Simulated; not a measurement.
# Formation energy of V_O in TiO₂

An O vacancy (V_O) in TiO₂ (Pbcn), in a supercell of 96 atoms. The total energies were computed with r²SCAN. Formation energies are given under O-rich conditions. The solid line is the lowest formation energy, dotted lines continue each charge state, and the slope is the charge.

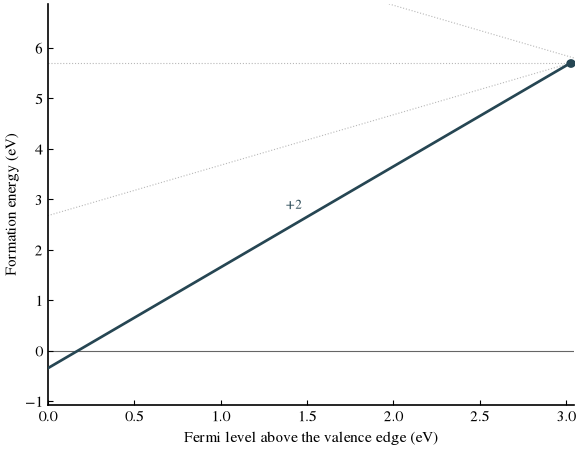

From the valence edge to the conduction edge the lowest charge state goes +2 → +1 → 0. The transition levels are ε(+2/+1) = 3.02 eV and ε(+1/0) = 3.03 eV, counted from the valence edge. ε(+2/+1) and ε(+1/0) lie so close to a band edge that a cell of 96 atoms can't tell them from shallow levels. ε(0/−1) lies less than 0.2 eV outside the gap, too little to rule it out inside. The range of +1 is narrower than the shift that the finite-size corrections give these levels, so it is uncertain. The formation energy is negative below about 0.2 eV; the crystal would take up the defect until the Fermi level leaves that range.

Charge states from +2 to −1 were run. The corrections for finite cell size reach 0.12 eV. The gap is 3.05 eV in r²SCAN, as a rule still less than the measured one. Whether TiO₂ takes this structure at room conditions isn't tested here. Compounds other than the host aren't considered in these limits.

Wall times in the study that this comes from, which may hold more runs than are used here, all on 8 threads of Arm Neoverse V2, shared host:

| run | level | formula | atoms | charge | k-mesh | cutoff | runs | wall time |
| --- | --- | --- | --- | --- | --- | --- | --- | --- |
| relaxation of atoms | r2SCAN, spin-polarised | Ti32O63 | 95 | -1 | 1×1×1 | 500 eV | 1 | 13 min |
| relaxation of atoms | r2SCAN | Ti32O63 | 95 | 0 | 1×1×1 | 500 eV | 1 | 5 min |
| relaxation of atoms | r2SCAN, spin-polarised | Ti32O63 | 95 | +1 | 1×1×1 | 500 eV | 1 | 10 min |
| relaxation of atoms | r2SCAN | Ti32O63 | 95 | +2 | 1×1×1 | 500 eV | 1 | 2.6 min |
| relaxation of atoms | r2SCAN, spin-polarised | Ti32O63 | 95 | 0 | 1×1×1 | 500 eV | 1 | 20 min |
| relaxation of atoms | r2SCAN | TiO2 | 24 | 0 | 2×1×2 | 500 eV | 1 | 7.3 s |
| SCF and bands | r2SCAN | TiO2 | 12 | 0 | 6×5×6 | 500 eV | 2 | 20 to 21 s each |
| SCF and fields at the nuclei, from a saved state | r2SCAN, spin-polarised | Ti32O63 | 95 | -1 | 2×2×2 | 500 eV | 1 | 6.9 min |
| SCF, from a saved state | r2SCAN | Ti32O63 | 95 | 0 | 2×2×2 | 500 eV | 4 | 2.4 to 3.1 min each |
| SCF and fields at the nuclei, from a saved state | r2SCAN, spin-polarised | Ti32O63 | 95 | +1 | 2×2×2 | 500 eV | 1 | 5.6 min |
| SCF, from a saved state | r2SCAN | Ti32O63 | 95 | +2 | 2×2×2 | 500 eV | 1 | 2 min |
| SCF and fields at the nuclei, from a saved state | r2SCAN, spin-polarised | Ti32O63 | 95 | 0 | 2×2×2 | 500 eV | 1 | 6.1 min |
| SCF | r2SCAN | TiO2 | 24 | 0 | 4×2×4 | 500 eV | 1 | 3.8 s |
| place-levels (post-processing) | r2SCAN | Ti32O63 | 95 | 0 | – | – | 1 | 0.58 s |

Each time is that of one step. Some steps read the files of earlier runs, which need not all be listed here.
